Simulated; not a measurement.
**Run report: GeRh, single-point calculation**

- system: GeRh (P2₁3, 8 atoms in the cell)
- method: DFT, PBE, plane waves, PAW, no spin polarisation

The structure derives from a Materials Project entry. The geometry comes from this level: r2SCAN (a point of a series of volumes). Figures and captions count atoms from 1; the log counts them from 0 in places.

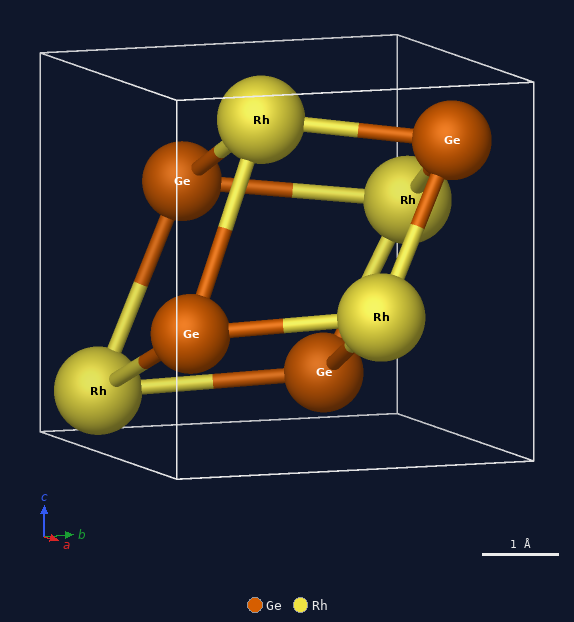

Fig. 1: The input geometry (ball-and-stick view of the cell of the calculation, seen slightly off an axis).

Input:
```yaml
crystal:
  lattice:
    - [5.0932677307, 0.0, 0.0]
    - [0.0, 5.0932677307, 0.0]
    - [0.0, 0.0, 5.0932677307]
  atoms:
    - { symbol: Ge, position: [0.1662102881, 0.3337897119, 0.6662102881] }
    - { symbol: Ge, position: [0.3337897119, 0.6662102881, 0.1662102881] }
    - { symbol: Ge, position: [0.6662102881, 0.1662102881, 0.3337897119] }
    - { symbol: Ge, position: [0.8337897119, 0.8337897119, 0.8337897119] }
    - { symbol: Rh, position: [0.8825828261, 0.6174171739, 0.3825828261] }
    - { symbol: Rh, position: [0.6174171739, 0.3825828261, 0.8825828261] }
    - { symbol: Rh, position: [0.3825828261, 0.8825828261, 0.6174171739] }
    - { symbol: Rh, position: [0.1174171739, 0.1174171739, 0.1174171739] }
kpoints:
  mp_grid: { grid: [2, 2, 2] }
hamiltonian:
  xc: pbe
scf:
  occupations: { method: fermi_dirac, width: 0.02 }
  n_extra_bands: 6
output:
  forces: true
  stress: true
  eigenvalues: true
basis:
  ecutwfc: 260
```

Hardware: 2 threads of Arm Neoverse V1, 24 GiB of memory available, shared host.

Launched with:
```bash
dft run input.yaml --threads 2 --pin off --max-ram 3686MiB --backend cpu --events-out ev --progress --plain --runs-dir out
```

Log:
```
Warning: basis.ecutwfc = 260 eV is below the records' recommended 420 eV, and the density's cutoff is lower with it unless basis.ecutrho_ratio is high enough to keep the records' density cutoff: compare with a run at a higher cutoff
scf.n_extra_bands = 6 over 62 filled bands (N_el = 124.0): the run solves 68 bands
Engine: dft, aarch64-unknown-linux-gnu
Pseudopotentials: kind: paw
Pseudopotential: Ge, paw, valence charge 14, recommended cutoff 420 eV (normal), Ge.paw
Pseudopotential: Rh, paw, valence charge 17, recommended cutoff 420 eV (normal), Rh.paw
Functional definition: PBE
  parameter kappa = 0.804
  parameter beta = 0.06672455060314922
  exchange = pbe_x(kappa = kappa, mu = beta*pi^2/3)
  correlation = pbe_c(beta = beta)
Crystal: 8 atoms, lattice volume = 132.126 Å³
Basis set: ecut = 260 eV, 1237 PW (Γ), exchange–correlation on 54×54×54 points (8 copies of the dense FFT grid, shifted against one another)
Bands: 68, of which v1, the nominal top of the filled ones, is band 62 counted from 1 (61 counted from 0)
Symmetry: 12 space group operations
Space group: P213 (ITA 198), of the structure as read, at distance tolerance 5.1e-5 Å
k-points: 4 of 8
Non-local potential: Ge, projectors of the file, l = 0: 2, l = 1: 2, l = 2: 3, l = 3: 1
Non-local potential: Rh, projectors of the file, l = 0: 3, l = 1: 2, l = 2: 2, l = 3: 1
PAW form: soft (Blöchl's): semilocal exchange-correlation on the pseudo side does not see the compensation charge
PAW one-centre angular grid: Ge, 590 points (default); XC on 64 Gauss nodes
PAW one-centre angular grid: Rh, 590 points (default); XC on 64 Gauss nodes
Initial density: superposition of atomic densities (neutral atoms: chi_scale 0, normalization atom), corrected by the library's trained network
Initial wavefunctions: pseudopotential atomic-orbital guess
Functional: x = pbe(κ = 0.804, μ = 0.2195149727645171), c = pbe(β = 0.06672455060314922)
SCF iter   1: F=—  HF=-42787.697953 eV  |F-HF|=—  |Δ(HF+E_count)|=         —  Δρ=2.71e-2  dr2=3.89e-1  ethr=1.77e-3  ⟨swp⟩=4.5  Hψ=832  notcnv=0
preconditioner: auto → Resta (q_TF=auto, 2.700 Å⁻¹)  ε∞=5.6  [insulator: Δε(μ)=0.438 eV  Ē_g=14.506 eV  σ=0.020 eV  W_gap=0.51  n_scr=32 (ndim 8)  ℏωp=31.0 eV  f_vac=0.000  D(μ)=19.81/eV (n_scr^D=304)  ε∞_Penn≈5.6]
SCF iter   2: F=—  HF=-42787.339348 eV  |F-HF|=—  |Δ(HF+E_count)|=   3.59e-1  Δρ=1.24e-2  dr2=6.67e-2  ethr=3.13e-4  ⟨swp⟩=2.0  Hψ=537  notcnv=0  defer=3
SCF iter   3: F=—  HF=-42787.332583 eV  |F-HF|=—  |Δ(HF+E_count)|=   6.76e-3  Δρ=4.53e-3  dr2=1.25e-2  ethr=5.38e-5  ⟨swp⟩=2.2  Hψ=490  notcnv=0  defer=3
SCF iter   4: F=—  HF=-42787.329511 eV  |F-HF|=—  |Δ(HF+E_count)|=   3.07e-3  Δρ=8.78e-4  dr2=6.65e-4  ethr=1.01e-5  ⟨swp⟩=2.2  Hψ=462  notcnv=0  defer=3
SCF iter   5: F=—  HF=-42787.329208 eV  |F-HF|=—  |Δ(HF+E_count)|=   3.03e-4  Δρ=1.56e-4  dr2=2.60e-5  ethr=5.36e-7  ⟨swp⟩=2.0  Hψ=379  notcnv=0  defer=3
SCF iter   6: F=—  HF=-42787.329199 eV  |F-HF|=—  |Δ(HF+E_count)|=   8.28e-6  Δρ=2.30e-5  dr2=6.07e-7  ethr=2.10e-8  ⟨swp⟩=2.0  Hψ=443  notcnv=0  defer=3
SCF iter   7: F=-42787.329199 eV  HF=-42787.329199 eV  |F-HF|=5.53e-9  |Δ(HF+E_count)|=   2.43e-8  Δρ=4.38e-6  dr2=2.39e-8  ethr=8.06e-11  ⟨swp⟩=5.8  Hψ=893  notcnv=0
SCF 1 converged in 7 iterations: F = -42787.329199 eV  dr2 = 2.39e-8
  greatest PAW one-centre occupation: 1.006 electrons in one spin orbital (limit 2), on the Rh atom at site 4 (counted from 0), in its partial waves of l = 1
SCF converged after 7 iterations
Free energy (F): -42787.329199 eV
Harris-Foulkes:  -42787.329199 eV  (|F-HF|=5.53e-9)
Internal energy: -42787.301904 eV  (E = F + TS)
E sigma→0 (E₀):  -42787.315552 eV
Entropy (-TS):   -0.027295 eV (-3.412 meV/atom)
Fermi energy:    15.530932 eV
--- Per-component energies (eV) ---
  E_band       = -1043.795130
  E_kinetic    = 2764.555711
  E_local      = -15722.970420  (includes V_loc(G=0)·N_el)
  E_nonlocal   = 3110.392820
  E_hartree    = 6299.848824
  E_xc         = -1191.317945
  E_vxc        = -1374.510280  (∫ρ·V_xc dr)
  E_paw        = -22461.974313  (= ΣΔE_a)
  E_vpaw       = -2420.819841  (= ΣTr[D̂ρ^β])
  E_aug_tail   = -0.134487  (compensation charges beyond the density's cutoff)
  E_ewald      = -15585.702094
  E_smearing   = -0.027295  (= −TS)
  E_closure    = -0.000000  (closes the sum)
  Σ components = -42787.329199   (vs F -42787.329199, Δ=0.00e0)
--- Forces (eV/Å), atoms counted from 1 ---
  atom   1  Ge     0.10385248    -0.10385248     0.10385248
  atom   2  Ge    -0.10385248     0.10385248     0.10385248
  atom   3  Ge     0.10385248     0.10385248    -0.10385248
  atom   4  Ge    -0.10385248    -0.10385248    -0.10385248
  atom   5  Rh     0.17684096    -0.17684096     0.17684096
  atom   6  Rh    -0.17684096     0.17684096     0.17684096
  atom   7  Rh     0.17684096     0.17684096    -0.17684096
  atom   8  Rh    -0.17684096    -0.17684096    -0.17684096
  max |Σ_I F_I| component: 1.11e-16 eV/Å
--- Stress (GPa, compression-positive) ---
      -12.602000       0.000000      -0.000000
        0.000000     -12.602000       0.000000
       -0.000000       0.000000     -12.602000
  P = ⅓ Tr σ = -12.6020 GPa (-126.020 kbar)
--- Band table (eV) ---
  k-point 0: bands = ["-63.1998", "-63.1937", "-63.1937", "-63.1937", "-31.0292", "-31.0292", "-31.0292", "-31.0183", "-31.0183", "-31.0183", "-30.9702", "-30.9702", "-30.9671", "-30.9323", "-30.9323", "-30.9323", "-10.1575", "-10.1575", "-10.1575", "-10.1480", "-10.1480", "-10.1480", "-10.1341", "-10.1341", "-10.0984", "-10.0984", "-10.0984", "-10.0923", "-10.0923", "-10.0923", "-10.0906", "-10.0906", "-10.0749", "-10.0749", "-10.0749", "-10.0579", "3.7048", "7.1244", "7.1244", "7.1244", "10.8908", "10.8908", "10.8908", "11.4580", "11.7259", "11.7259", "11.7259", "12.1092", "12.1092", "12.1092", "12.3378", "12.3378", "13.2430", "13.2430", "13.2430", "14.2463", "14.2463", "14.3284", "14.3284", "14.3284", "15.0669", "15.0669", "15.0669", "17.2046", "17.2046", "17.2046", "18.3675", "18.3675"]
  k-point 1: bands = ["-63.1989", "-63.1989", "-63.1923", "-63.1923", "-31.0358", "-31.0358", "-31.0312", "-31.0312", "-30.9873", "-30.9873", "-30.9742", "-30.9742", "-30.9541", "-30.9541", "-30.9494", "-30.9494", "-10.1633", "-10.1633", "-10.1512", "-10.1512", "-10.1488", "-10.1488", "-10.1445", "-10.1445", "-10.1044", "-10.1044", "-10.0980", "-10.0980", "-10.0935", "-10.0935", "-10.0842", "-10.0842", "-10.0732", "-10.0732", "-10.0563", "-10.0563", "4.9890", "4.9890", "7.4871", "7.4871", "10.4297", "10.4297", "11.3518", "11.3518", "11.6114", "11.6114", "12.2655", "12.2655", "12.4429", "12.4429", "12.6962", "12.6962", "12.9146", "12.9146", "13.3865", "13.3865", "13.9221", "13.9221", "14.5751", "14.5751", "14.6995", "14.6995", "16.3337", "16.3337", "16.7118", "16.7118", "18.3958", "18.3958"]
  k-point 2: bands = ["-63.1997", "-63.1997", "-63.1932", "-63.1932", "-31.0338", "-31.0338", "-31.0280", "-31.0280", "-31.0087", "-31.0087", "-30.9891", "-30.9891", "-30.9539", "-30.9539", "-30.9479", "-30.9479", "-10.1803", "-10.1803", "-10.1601", "-10.1601", "-10.1550", "-10.1550", "-10.1437", "-10.1437", "-10.1194", "-10.1194", "-10.1135", "-10.1135", "-10.0991", "-10.0991", "-10.0870", "-10.0870", "-10.0777", "-10.0777", "-10.0755", "-10.0755", "5.7043", "5.7043", "6.5942", "6.5942", "10.5151", "10.5151", "11.1000", "11.1000", "11.5483", "11.5483", "11.8104", "11.8104", "12.9150", "12.9150", "12.9997", "12.9997", "13.0870", "13.0870", "13.3611", "13.3611", "13.6350", "13.6350", "13.9943", "13.9943", "15.5357", "15.5357", "15.5864", "15.5864", "16.9534", "16.9534", "17.4804", "17.4804"]
  k-point 3: bands = ["-63.1986", "-63.1986", "-63.1986", "-63.1986", "-31.0526", "-31.0526", "-31.0526", "-31.0526", "-31.0040", "-31.0040", "-31.0040", "-31.0040", "-30.9672", "-30.9672", "-30.9672", "-30.9672", "-10.1862", "-10.1862", "-10.1862", "-10.1862", "-10.1851", "-10.1851", "-10.1851", "-10.1851", "-10.1363", "-10.1363", "-10.1363", "-10.1363", "-10.1206", "-10.1206", "-10.1206", "-10.1206", "-10.1069", "-10.1069", "-10.1069", "-10.1069", "6.3838", "6.3838", "6.3838", "6.3838", "10.0819", "10.0819", "10.0819", "10.0819", "12.0336", "12.0336", "12.0336", "12.0336", "12.1983", "12.1983", "12.1983", "12.1983", "13.5971", "13.5971", "13.5971", "13.5971", "13.9388", "13.9388", "13.9388", "13.9388", "14.9916", "14.9916", "14.9916", "14.9916", "18.5501", "18.5501", "18.5501", "18.5501"]
```

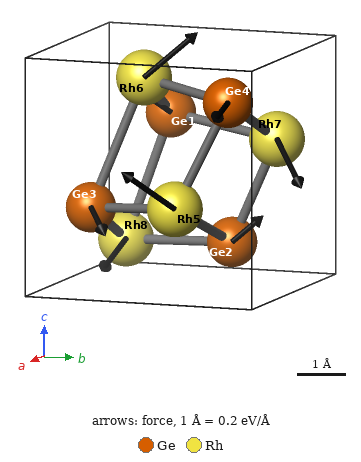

Fig. 2: Forces on the atoms as black arrows (ball-and-stick view of the cell of the calculation, seen slightly off an axis; atoms are numbered from 1 in the order of the input). The largest act on all 4 Rh atoms (0.31 eV/Å); all 4 Ge atoms (0.18 eV/Å). 

Results in brief:

| quantity | value |
| --- | --- |
| outcome | converged |
| space group (tolerance 0.01 Å) | P2₁3 (198) |
| electrons treated | 124 |
| free energy | −42787.3292 eV |
| Fermi energy | 15.531 eV |
| band gap | none (metallic) |
| pressure | −12.60 GPa |
| largest force (length of the vector) | 0.306 eV/Å |
| wall time | 0.81 s (CPU time 1.4 s) |
| peak memory | 0.33 GiB |

Notes:

The program warns: the cutoff is below the recommended one. The k-point mesh is coarse for a cell of this size, so the results may not be converged.
